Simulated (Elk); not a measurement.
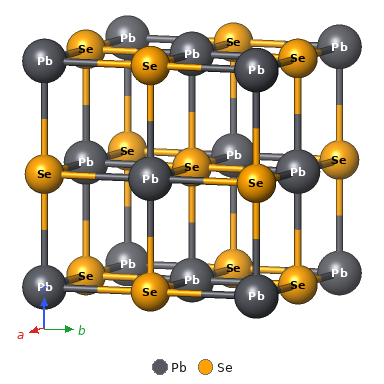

System: PbSe, space group Fm-3m (No. 225). The picture shows the conventional cell.

Input file:
```
tasks
  0

xctype
  3

rgkmax
  10.0

gmaxvr
  20.0

lmaxapw
  10

lmaxo
  8

nrmtscf
  1.5

nxlo
  2

lorbcnd
  .true.

nempty
  8

epspot
  1e-06

epsengy
  1e-05

maxscl
  120

stype
  3

swidth
  0.001837466

tforce
  .true.

sppath
  './'

avec
  0.00000000000 5.78379026334 5.78379026334
  5.78379026334 0.00000000000 5.78379026334
  5.78379026334 5.78379026334 0.00000000000

atoms
  2
  'Pb.in'
  1
  0.0000000000 0.0000000000 0.0000000000   0.000 0.000 0.000
  'Se.in'
  1
  0.5000000000 0.5000000000 0.5000000000   0.000 0.000 0.000

ngridk
  8 8 8
```

Run as:
```bash
OMP_NUM_THREADS=2 elk
```

Calculation (Elk 11.2.3 (patched build)): all-electron LAPW DFT, no spin polarisation; energies at scaled volumes of the given cell, shape and fractions fixed, counted from the fit's minimum, third-order Birch-Murnaghan fit. Level: LDA.

k mesh 8×8×8; occupations Fermi–Dirac; smearing width 0.05 eV; potentials APW+lo converged; program settings rgkmax 10.

Predict the energy against volume. The volume takes the values 26.95, 27.52, 28.10, 28.67, 29.24, 29.82, 30.39 Å³/atom.

A third-order Birch–Murnaghan fit gives V0 = 27.56 Å³/atom, B0 = 57.2 GPa and B′ = 4.2. The energy is 2.49 meV/atom at volume 26.95 Å³/atom and 43.91 meV/atom at 30.39 Å³/atom; the lowest computed point is at volume 27.52 Å³/atom (0.00 meV/atom).

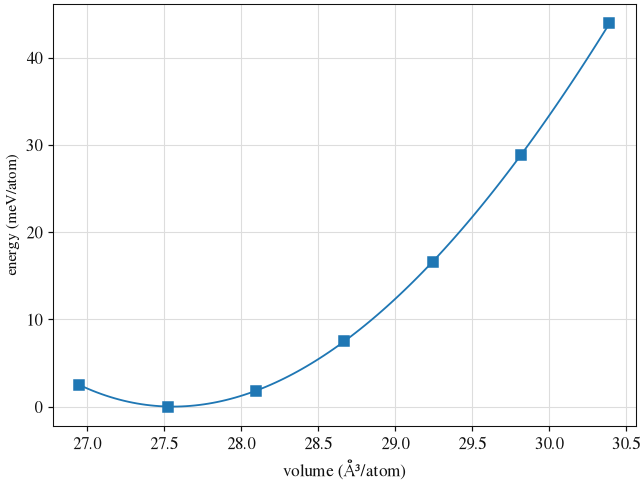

Keep in mind: spin-orbit coupling left out, heavy elements.

Cost: the LDA equation of state behind this (2 atoms in its input) needed 4.7 min (wall time) on 2 threads of Arm Neoverse V1. The host was shared, so the time is rough.
